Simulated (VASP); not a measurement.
# Vibrational modes of graphite

Graphite (C, space group P6₃/mmc, No. 194). Drawn are three of the zone-centre modes. The arrows give direction and relative size of each atom's displacement. Modes computed with PBEsol in VASP (14 × 14 × 6 k-points), at the computed lattice constants.

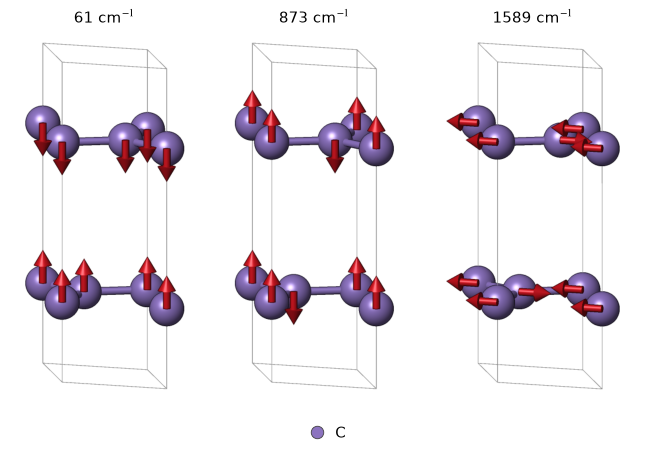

The mode at 61 cm⁻¹. It absorbs no infrared light. The mode at 873 cm⁻¹. The mode at 1589 cm⁻¹ is twofold, so the motion can also point elsewhere. It absorbs infrared light.

Run time: 4.8 min on 8 MPI ranks of AMD EPYC 7R43 (Zen 3), shared host (VASP, DFPT phonons and dielectric response, PBEsol, C, 4 atoms, k-mesh 14×14×6, cutoff 520 eV).
